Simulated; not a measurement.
# Mg2Tl: a trial structure relaxed, part 2 of 3

Where does Mg2Tl go from the start given, structure listed in a database for this formula (P-62m, No. 189)?

DFT PBE, scalar-relativistic, plane waves, PAW. The steps go on from the part before.

## (3) The relaxation

File input.yaml:

```yaml
crystal:
  lattice:
    - [8.0550381139, 0.0, 0.0]
    - [-4.027519057, 6.9758676351, 0.0]
    - [0.0, 0.0, 3.69830434]
  atoms:
    - { symbol: Mg, position: [0.27900742, 0.0, 0.0] }
    - { symbol: Mg, position: [0.378582, 0.378582, 0.5] }
    - { symbol: Mg, position: [0.0, 0.27900742, 0.0] }
    - { symbol: Mg, position: [0.621418, 0.0, 0.5] }
    - { symbol: Mg, position: [0.0, 0.621418, 0.5] }
    - { symbol: Mg, position: [0.72099258, 0.72099258, 0.0] }
    - { symbol: Tl, position: [0.33333333, 0.66666667, 0.0] }
    - { symbol: Tl, position: [0.0, 0.0, 0.5] }
    - { symbol: Tl, position: [0.66666667, 0.33333333, 0.0] }
basis:
  ecutwfc: 420
kpoints:
  mp_grid: { grid: [6, 6, 10] }
hamiltonian:
  xc: pbe
scf:
  occupations: { method: gaussian, width: 0.1 }
output:
  forces: true
  stress: true
  eigenvalues: true
relax:
  adjacent_minimum: "off"
  f_tol: 0.01
  max_steps: 80
  cell: { stress_tol: 0.05 }
```

The run is started by

```bash
$ dft run input.yaml --threads 1 --pin off --max-ram 2560MiB --backend cpu --events-out ev --progress --plain --runs-dir out
```

What it wrote:

```text
Warning: RAYON_NUM_THREADS=1 ignored (pool sized by the plan → 1); use --threads N
Engine: dft, x86_64-unknown-linux-gnu
Pseudopotentials: kind: paw
Pseudopotential: Mg, paw, valence charge 10, recommended cutoff 420 eV (normal), Mg.paw
Pseudopotential: Tl, paw, valence charge 13, recommended cutoff 420 eV (normal), Tl.paw
Functional definition: PBE
  parameter kappa = 0.804
  parameter beta = 0.06672455060314922
  exchange = pbe_x(kappa = kappa, mu = beta*pi^2/3)
  correlation = pbe_c(beta = beta)
Crystal: 9 atoms, lattice volume = 207.811 Å³
Basis set: ecut = 420 eV, 4039 PW (Γ), exchange–correlation on 108×108×50 points (8 copies of the dense FFT grid, shifted against one another)
Bands: 60, of which v1, the nominal top of the filled ones, is band 50 counted from 1 (49 counted from 0)
Symmetry: 12 space group operations
Space group: P-62m (ITA 189), of the structure as read, at distance tolerance 5.9e-5 Å
k-points: 42 of 360 (time reversal used)
Non-local potential: Mg, projectors of the file, l = 0: 3, l = 1: 2, l = 2: 1
Non-local potential: Tl, projectors of the file, l = 0: 2, l = 1: 2, l = 2: 2, l = 3: 1
PAW form: soft (Blöchl's): semilocal exchange-correlation on the pseudo side does not see the compensation charge
PAW one-centre angular grid: Mg, 110 points (default); XC on 64 Gauss nodes
PAW one-centre angular grid: Tl, 590 points (default); XC on 64 Gauss nodes
Initial density: superposition of atomic densities (neutral atoms: chi_scale 0, normalization atom), corrected by the library's trained network
Initial wavefunctions: pseudopotential atomic-orbital guess
Functional: x = pbe(κ = 0.804, μ = 0.2195149727645171), c = pbe(β = 0.06672455060314922)
SCF iter   1: F=—  HF=-45875.519982 eV  |F-HF|=—  |Δ(HF+E_count)|=         —  Δρ=1.98e-3  dr2=3.48e-2  ethr=1.77e-3  ⟨swp⟩=8.4  Hψ=11439  notcnv=0  defer=7
preconditioner: auto → Kerker (q_TF=auto, 2.411 Å⁻¹)  [metal: Δε(μ)=0.028 eV  Ē_g=11.134 eV  σ=0.100 eV  W_gap=0.16  n_scr=56 (ndim 8)  ℏωp=18.4 eV  f_vac=0.000  D(μ)=2.21/eV (n_scr^D=6)]
SCF iter   2: F=—  HF=-45875.516480 eV  |F-HF|=—  |Δ(HF+E_count)|=   3.50e-3  Δρ=1.39e-3  dr2=1.84e-2  ethr=3.52e-5  ⟨swp⟩=1.0  Hψ=2900  notcnv=0  defer=8
SCF iter   3: F=—  HF=-45875.512447 eV  |F-HF|=—  |Δ(HF+E_count)|=   4.03e-3  Δρ=3.02e-4  dr2=9.65e-4  ethr=1.86e-5  ⟨swp⟩=2.0  Hψ=2676  notcnv=0  defer=8
SCF iter   4: F=—  HF=-45875.512211 eV  |F-HF|=—  |Δ(HF+E_count)|=   2.36e-4  Δρ=7.70e-5  dr2=1.98e-5  ethr=9.75e-7  ⟨swp⟩=2.0  Hψ=2729  notcnv=0  defer=8
SCF iter   5: F=—  HF=-45875.512221 eV  |F-HF|=—  |Δ(HF+E_count)|=   1.06e-5  Δρ=2.27e-5  dr2=2.15e-6  ethr=2.00e-8  ⟨swp⟩=2.0  Hψ=2836  notcnv=0  defer=8
SCF iter   6: F=—  HF=-45875.512221 eV  |F-HF|=—  |Δ(HF+E_count)|=   3.83e-7  Δρ=6.32e-6  dr2=1.17e-7  ethr=2.17e-9  ⟨swp⟩=2.0  Hψ=3800  notcnv=0  defer=8
SCF iter   7: F=-45875.512221 eV  HF=-45875.512221 eV  |F-HF|=8.40e-9  |Δ(HF+E_count)|=   3.64e-8  Δρ=2.07e-6  dr2=1.52e-8  ethr=1.01e-10  ⟨swp⟩=9.9  Hψ=10355  notcnv=0
SCF 1 converged in 7 iterations: F = -45875.512221 eV  dr2 = 1.52e-8
relax step   1: F+E_penalty+E_count = -45875.51222088 eV  Δ(F+E_penalty+E_count) = +0.000e0 eV  max|allowed force component| = 4.963e-2 eV/Å  Δτ_max = 0.0000 Å  P = +1.644 GPa  Ω = 207.811 Å³  (7 SCF iters, dr2 threshold 1.00e-7 eV, accepted)
Crystal: 9 atoms, lattice volume = 216.249 Å³
Basis set: ecut = 420 eV, 4219 PW (Γ), exchange–correlation on 108×108×50 points (8 copies of the dense FFT grid, shifted against one another)
Initial density: handed on by an earlier stage of this run
Initial wavefunctions: those handed on with the density
iter 1 solved again at ethr=9.92e-6 eV; its pass at ethr=3.10e-3 eV (dr2=9.82e-3 eV) is discarded
SCF iter   1: F=—  HF=-45875.563034 eV  |F-HF|=—  |Δ(HF+E_count)|=         —  Δρ=1.78e-3  dr2=1.02e-2  ethr=9.92e-6  ⟨swp⟩=2.1  Hψ=12368  notcnv=0
preconditioner: auto → Kerker (q_TF=auto, 2.395 Å⁻¹)  [metal: Δε(μ)=0.016 eV  Ē_g=10.986 eV  σ=0.100 eV  W_gap=0.09  n_scr=56 (ndim 8)  ℏωp=18.0 eV  f_vac=0.000  D(μ)=2.86/eV (n_scr^D=12)]
SCF iter   2: F=—  HF=-45875.560812 eV  |F-HF|=—  |Δ(HF+E_count)|=   2.22e-3  Δρ=1.02e-3  dr2=3.23e-3  ethr=9.92e-6  ⟨swp⟩=2.0  Hψ=3243  notcnv=0
SCF iter   3: F=—  HF=-45875.560279 eV  |F-HF|=—  |Δ(HF+E_count)|=   5.32e-4  Δρ=2.84e-4  dr2=3.19e-4  ethr=3.27e-6  ⟨swp⟩=2.0  Hψ=3560  notcnv=0
SCF iter   4: F=—  HF=-45875.560271 eV  |F-HF|=—  |Δ(HF+E_count)|=   8.42e-6  Δρ=6.44e-5  dr2=2.31e-5  ethr=3.22e-7  ⟨swp⟩=2.0  Hψ=2831  notcnv=0
SCF iter   5: F=—  HF=-45875.560265 eV  |F-HF|=—  |Δ(HF+E_count)|=   5.59e-6  Δρ=2.46e-5  dr2=1.74e-6  ethr=2.33e-8  ⟨swp⟩=2.0  Hψ=4477  notcnv=0
SCF iter   6: F=-45875.560265 eV  HF=-45875.560265 eV  |F-HF|=4.43e-8  |Δ(HF+E_count)|=   7.49e-7  Δρ=7.27e-6  dr2=1.37e-7  ethr=9.09e-10  ⟨swp⟩=6.7  Hψ=9624  notcnv=0
SCF 2 converged in 6 iterations: F = -45875.560265 eV  dr2 = 1.37e-7
relax step   2: F+E_penalty+E_count = -45875.56026457 eV  Δ(F+E_penalty+E_count) = -4.804e-2 eV  max|allowed force component| = 6.040e-3 eV/Å  Δτ_max = 0.0223 Å  P = +0.000 GPa  Ω = 216.249 Å³  energy of the carried Pulay correction = -1.219e-3 eV  (6 SCF iters, dr2 threshold 9.00e-7 eV, accepted)
Crystal: 9 atoms, lattice volume = 216.235 Å³
iter 1 solved again at ethr=1.08e-7 eV; its pass at ethr=3.10e-3 eV (dr2=1.07e-4 eV) is discarded
SCF iter   1: F=—  HF=-45875.560674 eV  |F-HF|=—  |Δ(HF+E_count)|=         —  Δρ=1.35e-4  dr2=4.91e-5  ethr=1.08e-7  ⟨swp⟩=3.0  Hψ=11790  notcnv=0
preconditioner: auto → Kerker (q_TF=auto, 2.395 Å⁻¹)  [metal: Δε(μ)=0.003 eV  Ē_g=10.941 eV  σ=0.100 eV  W_gap=0.02  n_scr=56 (ndim 8)  ℏωp=18.0 eV  f_vac=0.000  D(μ)=2.98/eV (n_scr^D=12)]
SCF iter   2: F=—  HF=-45875.560680 eV  |F-HF|=—  |Δ(HF+E_count)|=   5.13e-6  Δρ=8.43e-5  dr2=2.37e-5  ethr=4.96e-8  ⟨swp⟩=1.0  Hψ=2520  notcnv=0
SCF iter   3: F=—  HF=-45875.560682 eV  |F-HF|=—  |Δ(HF+E_count)|=   2.43e-6  Δρ=1.41e-5  dr2=1.16e-6  ethr=2.39e-8  ⟨swp⟩=2.0  Hψ=2806  notcnv=0
SCF iter   4: F=—  HF=-45875.560684 eV  |F-HF|=—  |Δ(HF+E_count)|=   1.82e-6  Δρ=5.33e-6  dr2=9.27e-8  ethr=1.17e-9  ⟨swp⟩=2.4  Hψ=3510  notcnv=0
SCF iter   5: F=-45875.560684 eV  HF=-45875.560684 eV  |F-HF|=3.30e-9  |Δ(HF+E_count)|=   1.81e-8  Δρ=1.25e-6  dr2=5.42e-9  ethr=2.25e-11  ⟨swp⟩=4.7  Hψ=9006  notcnv=0
SCF 3 converged in 5 iterations: F = -45875.560684 eV  dr2 = 5.42e-9
relax step   3: F+E_penalty+E_count = -45875.56068375 eV  Δ(F+E_penalty+E_count) = -4.192e-4 eV  max|allowed force component| = 4.759e-3 eV/Å  Δτ_max = 0.0040 Å  P = -0.005 GPa  Ω = 216.235 Å³  energy of the carried Pulay correction = -1.217e-3 eV  (5 SCF iters, dr2 threshold 2.23e-8 eV, accepted)
Crystal: 9 atoms, lattice volume = 216.162 Å³
Basis set: ecut = 420 eV, 4183 PW (Γ), exchange–correlation on 108×108×50 points (8 copies of the dense FFT grid, shifted against one another)
iter 1 solved again at ethr=1.40e-7 eV; its pass at ethr=3.10e-3 eV (dr2=1.39e-4 eV) is discarded
SCF iter   1: F=—  HF=-45875.560862 eV  |F-HF|=—  |Δ(HF+E_count)|=         —  Δρ=1.34e-4  dr2=8.40e-5  ethr=1.40e-7  ⟨swp⟩=3.0  Hψ=11167  notcnv=0
preconditioner: auto → Kerker (q_TF=auto, 2.395 Å⁻¹)  [metal: Δε(μ)=0.008 eV  Ē_g=10.940 eV  σ=0.100 eV  W_gap=0.04  n_scr=56 (ndim 8)  ℏωp=18.0 eV  f_vac=0.000  D(μ)=3.09/eV (n_scr^D=12)]
SCF iter   2: F=—  HF=-45875.560864 eV  |F-HF|=—  |Δ(HF+E_count)|=   2.19e-6  Δρ=8.39e-5  dr2=4.06e-5  ethr=8.49e-8  ⟨swp⟩=1.0  Hψ=2520  notcnv=0
SCF iter   3: F=—  HF=-45875.560857 eV  |F-HF|=—  |Δ(HF+E_count)|=   6.20e-6  Δρ=1.43e-5  dr2=1.19e-6  ethr=4.10e-8  ⟨swp⟩=2.0  Hψ=2794  notcnv=0
SCF iter   4: F=—  HF=-45875.560856 eV  |F-HF|=—  |Δ(HF+E_count)|=   1.12e-6  Δρ=5.09e-6  dr2=7.42e-8  ethr=1.20e-9  ⟨swp⟩=2.0  Hψ=4282  notcnv=0
SCF iter   5: F=—  HF=-45875.560856 eV  |F-HF|=—  |Δ(HF+E_count)|=   1.39e-8  Δρ=1.37e-6  dr2=6.57e-9  ethr=7.50e-11  ⟨swp⟩=2.0  Hψ=4606  notcnv=0
SCF iter   6: F=—  HF=-45875.560856 eV  |F-HF|=—  |Δ(HF+E_count)|=  5.82e-10  Δρ=4.17e-7  dr2=8.09e-10  ethr=6.64e-12  ⟨swp⟩=2.7  Hψ=4288  notcnv=0
SCF iter   7: F=-45875.560856 eV  HF=-45875.560856 eV  |F-HF|=5.09e-11  |Δ(HF+E_count)|=  1.24e-10  Δρ=1.25e-7  dr2=5.40e-11  ethr=1.00e-12  ⟨swp⟩=3.1  Hψ=9963  notcnv=0
SCF 4 converged in 7 iterations: F = -45875.560856 eV  dr2 = 5.40e-11
relax step   4: F+E_penalty+E_count = -45875.56085635 eV  Δ(F+E_penalty+E_count) = -1.726e-4 eV  max|allowed force component| = 7.366e-4 eV/Å  Δτ_max = 0.0048 Å  P = -0.000 GPa  Ω = 216.162 Å³  energy of the carried Pulay correction = -1.207e-3 eV  (7 SCF iters, accepted)
Basis set: ecut = 420 eV, 4183 PW (Γ), exchange–correlation on 120×120×50 points (8 copies of the dense FFT grid, shifted against one another)
Initial wavefunctions: pseudopotential atomic-orbital guess (no wavefunctions were taken with the density)
iter 1 solved again at ethr=6.45e-9 eV; its pass at ethr=3.10e-3 eV (dr2=6.39e-6 eV) is discarded
SCF iter   1: F=—  HF=-45875.561987 eV  |F-HF|=—  |Δ(HF+E_count)|=         —  Δρ=7.16e-5  dr2=1.11e-6  ethr=6.45e-9  ⟨swp⟩=3.9  Hψ=18693  notcnv=0
preconditioner: auto → Kerker (q_TF=auto, 2.395 Å⁻¹)  [metal: Δε(μ)=0.008 eV  Ē_g=10.940 eV  σ=0.100 eV  W_gap=0.04  n_scr=56 (ndim 8)  ℏωp=18.0 eV  f_vac=0.000  D(μ)=3.08/eV (n_scr^D=12)]
SCF iter   2: F=—  HF=-45875.562023 eV  |F-HF|=—  |Δ(HF+E_count)|=   3.63e-5  Δρ=3.65e-5  dr2=2.36e-7  ethr=1.12e-9  ⟨swp⟩=2.0  Hψ=3591  notcnv=0
SCF iter   3: F=—  HF=-45875.562032 eV  |F-HF|=—  |Δ(HF+E_count)|=   9.29e-6  Δρ=5.31e-6  dr2=1.12e-8  ethr=2.38e-10  ⟨swp⟩=2.0  Hψ=3596  notcnv=0
SCF iter   4: F=—  HF=-45875.562032 eV  |F-HF|=—  |Δ(HF+E_count)|=   1.45e-7  Δρ=2.78e-7  dr2=1.56e-10  ethr=1.14e-11  ⟨swp⟩=2.0  Hψ=3585  notcnv=0
SCF iter   5: F=-45875.562032 eV  HF=-45875.562032 eV  |F-HF|=0.00e0  |Δ(HF+E_count)|=  8.00e-11  Δρ=8.63e-8  dr2=1.87e-11  ethr=1.00e-12  ⟨swp⟩=5.9  Hψ=9011  notcnv=0
SCF 5 converged in 5 iterations: F = -45875.562032 eV  dr2 = 1.87e-11
relax step   5: F+E_penalty+E_count = -45875.56203225 eV  Δ(F+E_penalty+E_count) = -1.176e-3 eV  max|allowed force component| = 7.528e-4 eV/Å  Δτ_max = 0.0000 Å  P = -0.003 GPa  Ω = 216.162 Å³  stress off target by 1.88e-2 GPa  SCF on the basis re-selected at this cell (its energy is not comparable with the rows above)  (5 SCF iters)
basis re-selected at this cell: Δ(F+E_penalty+E_count) = -1.176e-3 eV, ΔP = -0.002 GPa vs the last step (what re-selecting the basis moved, of the pressure what is left beyond the Pulay correction that the steps carried, after the strain that the cell walked since its last selection, with what the two solves' SCF thresholds leave and, on support functions, any second-order correction that the steps lacked; it is no measure of the basis error at this ecutwfc). The dense FFT grid was sized anew with the basis: this SCF ran on 60×60×25 points, the steps before it on 54×54×25, so part of this shift can come from that change (see relax.cell in the input reference). This SCF's stress stands 1.88e-2 GPa from its target on what of the cell is left free (relax.cell.stress_tol is 5.00e-2 GPa) and its largest allowed force component is 7.53e-4 eV/Å (relax.f_tol is 1.00e-2 eV/Å): within both
SCF converged after 5 iterations
Free energy (F): -45875.562032 eV
Harris-Foulkes:  -45875.562032 eV  (|F-HF|=0.00e0)
Internal energy: -45875.546637 eV  (E = F + TS)
E sigma→0 (E₀):  -45875.554335 eV
Entropy (-TS):   -0.015395 eV (-1.711 meV/atom)
Fermi energy:    7.910274 eV
--- Per-component energies (eV) ---
  E_band       = -2110.183462
  E_kinetic    = 1455.241793
  E_local      = -12325.266893  (includes V_loc(G=0)·N_el)
  E_nonlocal   = 1522.330321
  E_hartree    = 4441.678870
  E_xc         = -863.074067
  E_vxc        = -648.049053  (∫ρ·V_xc dr)
  E_paw        = -32253.028754  (= ΣΔE_a)
  E_vpaw       = -997.797526  (= ΣTr[D̂ρ^β])
  E_aug_tail   = 0.000088  (compensation charges beyond the density's cutoff)
  E_ewald      = -7853.427995
  E_smearing   = -0.015395  (= −TS)
  E_closure    = 0.000000  (closes the sum)
  Σ components = -45875.562032   (vs F -45875.562032, Δ=0.00e0)
--- Forces (eV/Å), atoms counted from 1 ---
  atom   1  Mg     0.00075280     0.00000000     0.00000000
  atom   2  Mg     0.00014489     0.00025095    -0.00000000
  atom   3  Mg    -0.00037640     0.00065194     0.00000000
  atom   4  Mg    -0.00028977    -0.00000000    -0.00000000
  atom   5  Mg     0.00014489    -0.00025095    -0.00000000
  atom   6  Mg    -0.00037640    -0.00065194     0.00000000
  atom   7  Tl     0.00000000     0.00000000     0.00000000
  atom   8  Tl    -0.00000000    -0.00000000     0.00000000
  atom   9  Tl     0.00000000     0.00000000    -0.00000000
  max |Σ_I F_I| component: 2.45e-17 eV/Å
--- Stress (GPa, compression-positive) ---
        0.005194      -0.000000       0.000000
       -0.000000       0.005194       0.000000
        0.000000       0.000000      -0.018781
  P = ⅓ Tr σ = -0.0028 GPa (-0.028 kbar)
--- Band table (eV; the first three rows and the last of 42) ---
  k-point 0: bands = ["-68.6175", "-68.6175", "-68.6175", "-68.4130", "-68.4129", "-68.4129", "-35.3721", "-35.3721", "-35.3721", "-35.3714", "-35.3714", "-35.3714", "-35.3708", "-35.3705", "-35.3705", "-35.1738", "-35.1738", "-35.1737", "-35.1657", "-35.1652", "-35.1652", "-35.1618", "-35.1618", "-35.1616", "-3.8414", "-3.7191", "-3.7191", "-3.7111", "-3.6919", "-3.6564", "-3.6564", "-3.6322", "-3.6322", "-3.6181", "-3.6181", "-3.5114", "-3.5114", "-3.5035", "-3.5035", "-1.0154", "0.4254", "0.6516", "3.6413", "3.6413", "3.7305", "3.7305", "8.1204", "8.1204", "8.3005", "10.0025", "10.0025", "10.3421", "10.4144", "11.7276", "11.9954", "12.3115", "12.3727", "12.3727", "12.4686", "12.4686"]
  k-point 1: bands = ["-68.6175", "-68.6175", "-68.6175", "-68.4129", "-68.4129", "-68.4129", "-35.3721", "-35.3721", "-35.3721", "-35.3717", "-35.3716", "-35.3716", "-35.3707", "-35.3704", "-35.3704", "-35.1740", "-35.1740", "-35.1740", "-35.1657", "-35.1652", "-35.1652", "-35.1617", "-35.1617", "-35.1616", "-3.8108", "-3.7171", "-3.7171", "-3.6852", "-3.6726", "-3.6726", "-3.6641", "-3.6302", "-3.6302", "-3.6148", "-3.6148", "-3.5255", "-3.5255", "-3.5166", "-3.5166", "-0.9052", "0.5194", "0.7491", "3.7614", "3.7614", "3.8481", "3.8481", "8.2221", "8.2221", "8.2805", "9.1549", "10.0906", "10.0906", "10.5539", "11.1646", "11.2302", "12.1528", "12.1732", "12.2168", "12.2168", "12.4406"]
  k-point 2: bands = ["-68.6175", "-68.6175", "-68.6175", "-68.4129", "-68.4129", "-68.4129", "-35.3723", "-35.3723", "-35.3723", "-35.3720", "-35.3720", "-35.3720", "-35.3706", "-35.3704", "-35.3704", "-35.1747", "-35.1747", "-35.1747", "-35.1656", "-35.1651", "-35.1651", "-35.1617", "-35.1617", "-35.1615", "-3.7320", "-3.7141", "-3.7141", "-3.7105", "-3.7105", "-3.6253", "-3.6253", "-3.6184", "-3.6083", "-3.6083", "-3.5922", "-3.5617", "-3.5617", "-3.5504", "-3.5504", "-0.5738", "0.7970", "1.0399", "4.1157", "4.1157", "4.1936", "4.1936", "7.2969", "8.1729", "8.4588", "8.4588", "9.4551", "9.9182", "10.3527", "10.3527", "10.8684", "10.9024", "10.9024", "11.2130", "11.2130", "12.3397"]
  k-point 41: bands = ["-68.6174", "-68.6174", "-68.6174", "-68.4129", "-68.4129", "-68.4129", "-35.3742", "-35.3742", "-35.3741", "-35.3719", "-35.3718", "-35.3718", "-35.3703", "-35.3703", "-35.3702", "-35.1765", "-35.1765", "-35.1765", "-35.1654", "-35.1650", "-35.1650", "-35.1616", "-35.1616", "-35.1614", "-3.8095", "-3.8095", "-3.6969", "-3.6969", "-3.6648", "-3.6462", "-3.6462", "-3.6338", "-3.6251", "-3.6043", "-3.6043", "-3.5809", "-3.5314", "-3.4280", "-3.4280", "1.5616", "1.7643", "1.7643", "4.0623", "4.5203", "4.5203", "6.5059", "6.5431", "6.5431", "7.0067", "7.0067", "7.6618", "8.7890", "9.9433", "9.9433", "10.1658", "10.1658", "10.2504", "10.5259", "10.5259", "10.5412"]
--- Relaxed structure (4 steps of the walk, 4 accepted, 1 SCFs on fresh bases) ---
  F+E_penalty+E_count = -45875.56203225 eV   max|allowed force component| = 7.528e-4 eV/Å   (the final SCF, on the basis selected at the relaxed cell)
  cell:  # Å, volume = 216.1616 Å³
    - [8.218788479129493, 2.9454217140846315e-11, 2.902974536929245e-18]
    - [-4.109394239590254, 7.117679611242284, -1.4514872684736292e-18]
    - [1.332840785731378e-18, 1.5231732894448806e-33, 3.6951527179377517]
  atoms:
    - { symbol: Mg, position: [0.28286005430208, -1.9093076502028555e-19, 1.5526791424514184e-19] }
    - { symbol: Mg, position: [0.37568929093619163, 0.37568929093619163, 0.5] }
    - { symbol: Mg, position: [-2.7755575615628914e-17, 0.28286005430207994, -7.763395712305267e-20] }
    - { symbol: Mg, position: [0.6243107090638081, -1.227298299417554e-19, 0.5] }
    - { symbol: Mg, position: [-8.108499136540566e-20, 0.6243107090638083, 0.5] }
    - { symbol: Mg, position: [0.71713994569792, 0.71713994569792, -7.763395712208903e-20] }
    - { symbol: Tl, position: [0.3333333333333333, 0.6666666666666666, 1.3715578896390572e-35] }
    - { symbol: Tl, position: [-7.178627220391045e-20, 2.9714139836818298e-31, 0.5] }
    - { symbol: Tl, position: [0.6666666666666665, 0.3333333333333333, -2.407412430484045e-34] }
```

Wall time 3 min (1 thread of Intel Xeon Platinum 8488C (Sapphire Rapids), shared host); peak memory 0.69 GiB.

The steps of the relaxation:

| step | E - E(step 1) (eV/cell) | largest force component (eV/Å) | pressure (GPa) | volume (Å³) |
| --- | --- | --- | --- | --- |
| 1 | 0.0000 | 0.0496 | 1.64 | 207.81 |
| 2 | -0.0480 | 0.0060 | 0.00 | 216.25 |
| 3 | -0.0485 | 0.0048 | -0.01 | 216.23 |
| 4 | -0.0486 | 0.0007 | 0.00 | 216.16 |
| 5 | -0.0498 | 0.0008 | 0.00 | 216.16 |

Step 1 is the start. Step 5 repeats the geometry before it on a plane-wave basis chosen anew for that cell, so its energy need not be comparable with the rows above.

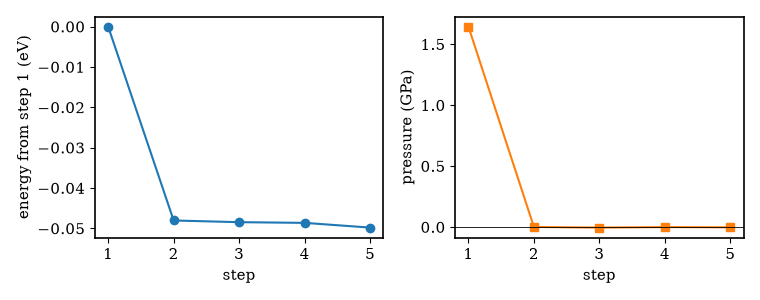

Energy and pressure along the relaxation.

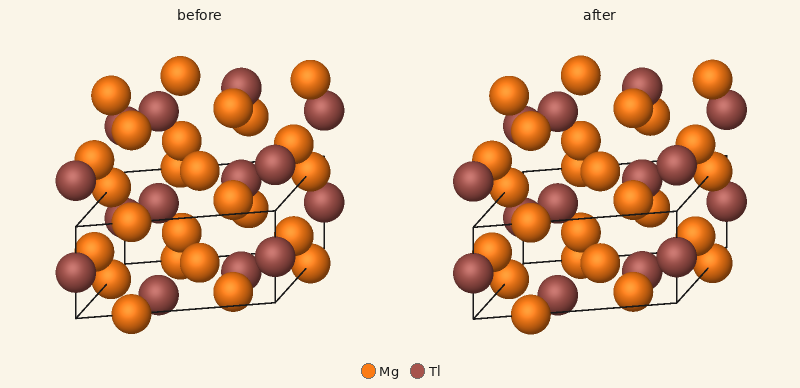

The structure before (left) and after (right) the relaxation, drawn at the same scale.

|  | before | after | change |
| --- | --- | --- | --- |
| a (Å) | 8.055 | 8.219 | +2.0 % |
| b (Å) | 8.055 | 8.219 | +2.0 % |
| c (Å) | 3.698 | 3.695 | -0.1 % |
| volume (Å³/atom) | 23.09 | 24.02 | +4.0 % |
| shortest distance (Å) | 2.910 | 2.969 | +2.0 % |
| space group (0.01 Å) | P-62m | P-62m | same |

The run keeps the 12 symmetry operations of the start, so it could not have lowered the symmetry.

(Part 2 of 3 ends here.)
